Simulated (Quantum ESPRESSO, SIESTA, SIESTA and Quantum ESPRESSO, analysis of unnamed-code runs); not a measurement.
# B_Si in SiC (F-43m): how far do the levels depend on the basis and the program? (SIESTA and Quantum ESPRESSO)

Question: at which Fermi levels does B_Si in SiC (F-43m) change its charge, and how much of the answer depends on the basis and the program? The model is a cell of 54 host atoms with 1 Si taken out and 1 B put in.

Calculated with SIESTA and Quantum ESPRESSO; SIESTA numerical-orbital DFT, PBEsol, DZP basis, PseudoDojo 0.4.1 potentials converted to PSML; charged supercells in a uniform background, point-charge correction with alignment at far sites.

## Step 1: The structure

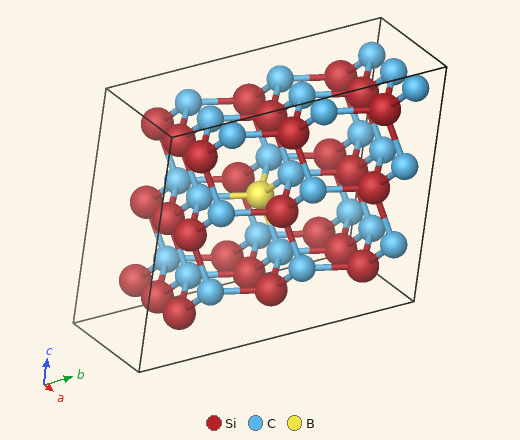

The cell as given, slightly off an axis (silicon red, carbon blue, boron yellow).

The cell holds 54 atoms: 26 Si, 27 C and 1 B. Cell: a = 9.283 Å, b = 9.283 Å, c = 9.283 Å, α = 60.0°, β = 60.0°, γ = 60.0°. It derives from SiC (space group F-43m). Nearest the centre at fractional (0.333, 0.667, 0.667): B35 at 0.00 Å, C36 at 1.89 Å, C18 at 1.89 Å, C30 at 1.89 Å, C34 at 1.89 Å, Si25 at 3.09 Å, Si13 at 3.09 Å, Si21 at 3.09 Å.

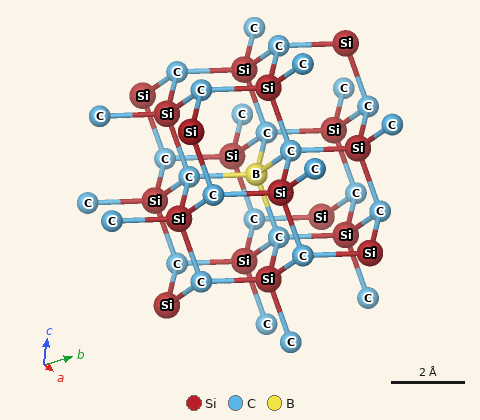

The atoms within 5 Å of the centre.

As a file:

```
CELL_PARAMETERS angstrom
0.00000 6.56441 6.56441
6.56441 0.00000 6.56441
6.56441 6.56441 0.00000
ATOMIC_POSITIONS crystal
Si 0.00000 0.00000 0.00000
C 0.08333 0.08333 0.08333
Si 0.00000 0.00000 0.33333
C 0.08333 0.08333 0.41667
Si 0.00000 0.00000 0.66667
C 0.08333 0.08333 0.75000
Si 0.00000 0.33333 0.00000
C 0.08333 0.41667 0.08333
Si 0.00000 0.33333 0.33333
C 0.08333 0.41667 0.41667
Si 0.00000 0.33333 0.66667
C 0.08333 0.41667 0.75000
Si 0.00000 0.66667 0.00000
C 0.08333 0.75000 0.08333
Si 0.00000 0.66667 0.33333
C 0.08333 0.75000 0.41667
Si 0.00000 0.66667 0.66667
C 0.08333 0.75000 0.75000
Si 0.33333 0.00000 0.00000
C 0.41667 0.08333 0.08333
Si 0.33333 0.00000 0.33333
C 0.41667 0.08333 0.41667
Si 0.33333 0.00000 0.66667
C 0.41667 0.08333 0.75000
Si 0.33333 0.33333 0.00000
C 0.41667 0.41667 0.08333
Si 0.33333 0.33333 0.33333
C 0.41667 0.41667 0.41667
Si 0.33333 0.33333 0.66667
C 0.41667 0.41667 0.75000
Si 0.33333 0.66667 0.00000
C 0.41667 0.75000 0.08333
Si 0.33333 0.66667 0.33333
C 0.41667 0.75000 0.41667
B 0.33333 0.66667 0.66667
C 0.41667 0.75000 0.75000
Si 0.66667 0.00000 0.00000
C 0.75000 0.08333 0.08333
Si 0.66667 0.00000 0.33333
C 0.75000 0.08333 0.41667
Si 0.66667 0.00000 0.66667
C 0.75000 0.08333 0.75000
Si 0.66667 0.33333 0.00000
C 0.75000 0.41667 0.08333
Si 0.66667 0.33333 0.33333
C 0.75000 0.41667 0.41667
Si 0.66667 0.33333 0.66667
C 0.75000 0.41667 0.75000
Si 0.66667 0.66667 0.00000
C 0.75000 0.75000 0.08333
Si 0.66667 0.66667 0.33333
C 0.75000 0.75000 0.41667
Si 0.66667 0.66667 0.66667
C 0.75000 0.75000 0.75000
```

Known beforehand: the electronic dielectric constant, 7.10, and the static one, 10.43, from a response run on this crystal (DFPT, PBEsol, Quantum ESPRESSO) at that run's own cell.

The cell's shortest repeat is 9.3 Å.

The primitive cell was relaxed at this level beforehand, to 20.95 Å³.

The defect-free supercell was relaxed beforehand, from displaced atoms: they ended at most 0.01 Å from the sites they started about, so the symmetric structure holds.

## Step 2: Band edges

Levels are counted from the valence top, which comes from the unit cell, dense mesh; the energy of the host comes from the defect-free supercell at the defects' own k-points, so that the host's part of the sampling error cancels.

Contents of host.fdf:

```
SystemName                      SiC
SystemLabel                     host
NumberOfSpecies                 2
NumberOfAtoms                   2
%block ChemicalSpeciesLabel
  1   14 Si
  2    6 C
%endblock ChemicalSpeciesLabel
LatticeConstant                 1.0 Ang
%block LatticeVectors
     0.000001000     2.188136000     2.188136000
     2.188136000     0.000001000     2.188136000
     2.188136000     2.188136000     0.000001000
%endblock LatticeVectors
AtomicCoordinatesFormat         Fractional
%block AtomicCoordinatesAndAtomicSpecies
     0.000003199     0.000003199     0.000003199  1
     0.249996972     0.249996972     0.249996972  2
%endblock AtomicCoordinatesAndAtomicSpecies
%block kgrid.MonkhorstPack
   12   0   0  0.00
    0  12   0  0.00
    0   0  12  0.00
%endblock kgrid.MonkhorstPack
XC.Functional                   GGA
XC.Authors                      PBEsol
PAO.BasisSize                   DZP
PAO.EnergyShift                 0.005 Ry
Mesh.Cutoff                     300 Ry
OccupationFunction              FD
ElectronicTemperature           0.01 eV
MaxSCFIterations                150
SCF.MustConverge                true
SCF.Mixer.Method                Pulay
SCF.Mixer.Weight                0.2
SCF.Mixer.History               10
SCF.DM.Tolerance                1.0e-4
SCF.H.Tolerance                 1.0e-3 eV
WriteForces                     true
Charge.Mulliken                 end
```

Run with:

```bash
> OMP_NUM_THREADS=1 siesta host.fdf > host.out
```

Log:

```text
Version         : 5.4.2

                           ***********************
                           *  WELCOME TO SIESTA  *
                           ***********************

[...]
reinit: Reading from file host.fdf

reinit: -----------------------------------------------------------------------
reinit: System Name: SiC
reinit: -----------------------------------------------------------------------
reinit: System Label: host
reinit: -----------------------------------------------------------------------

initatom: Reading input for the pseudopotentials and atomic orbitals ----------
Species number:   1 Atomic number:   14 Label: Si
Species number:   2 Atomic number:    6 Label: C

[... pseudopotential checks and orbital generation ...]

prinput: Basis input

PAO.BasisType split

%block ChemicalSpeciesLabel
    1   14 Si                      # Species index, atomic number, species label
    2    6 C                       # Species index, atomic number, species label
%endblock ChemicalSpeciesLabel

%block PAO.Basis                 # Define Basis set
# WARNING: This information might be incomplete!
[...]
(Free)E + p*V (eV/cell)     -278.7432
Target enthalpy (eV/cell)     -278.7457
[...]
siesta: Final energy (eV):
siesta:  Band Struct. =    -101.151306
siesta:       Kinetic =     156.951378
siesta:       Hartree =      31.268314
siesta:         Exch. =     -90.540145
siesta:         Corr. =     -11.300426
siesta:   Exch.-corr. =    -101.840571
siesta:  Ion-electron =    -210.155603
siesta:       Ion-ion =    -154.969201
siesta:         Total =    -278.745682
siesta:         Fermi =      -6.333765
[...]
siesta: Stress tensor (static) (eV/Ang**3):
siesta:    -0.000116   -0.000014   -0.000014
siesta:    -0.000014   -0.000116   -0.000014
siesta:    -0.000014   -0.000014   -0.000116
[...]
siesta: Cell volume =         20.953310 Ang**3
[...]
siesta: Pressure (static):
siesta:                Solid            Molecule  Units
siesta:           0.00000127          0.00000094  Ry/Bohr**3
siesta:           0.00011615          0.00008588  eV/Ang**3
siesta:           0.18609308          0.13758814  kBar
[...]
mulliken: Qtot =        8.000

Mulliken Atomic Populations:
Atom #   charge [q] valence [e]  Species
     1    -0.114310    4.114310  Si
     2     0.114310    3.885690  C
 Total     0.000000

Job completed
```

Wall time 22 s (1 MPI rank of Arm Neoverse V2, shared host); peak memory 0.19 GiB.

The gap at this level is 1.23 eV.

Test of the sampling: at one point at (¼, ¼, ¼) the host's energy lies 128 meV an atom above its value on the primitive cell's dense mesh, too far, so all defect runs take a 2×2×2 mesh.

[end of part 1 of 3]

[Logs are printed without paths, hosts, clocks, repeated set-up lines and the standing remarks that a program may print on its own settings, such as how far it seeks lower states.]

[Hosts, paths, dates, database ids (printed as entryN), source tags and the programs' standing remarks are cut or masked in the printed files.]

[For some hosts the program warned that the k-mesh of the response run may be too coarse for force constants and the static dielectric constant; such warnings are not shown here.]

[Charge tables in the logs are Mulliken or Hirshfeld populations, whose sizes and signs can differ; where basis functions stand at a vacancy, SIESTA counts their charge against the missing atom's valence.]

[In relaxation paths of CP2K, step 0 can be the structure after the first move, since the trajectory file begins there, and the last row can be the final structure solved once more.]

[This study's Quantum ESPRESSO runs used version 7.5.]
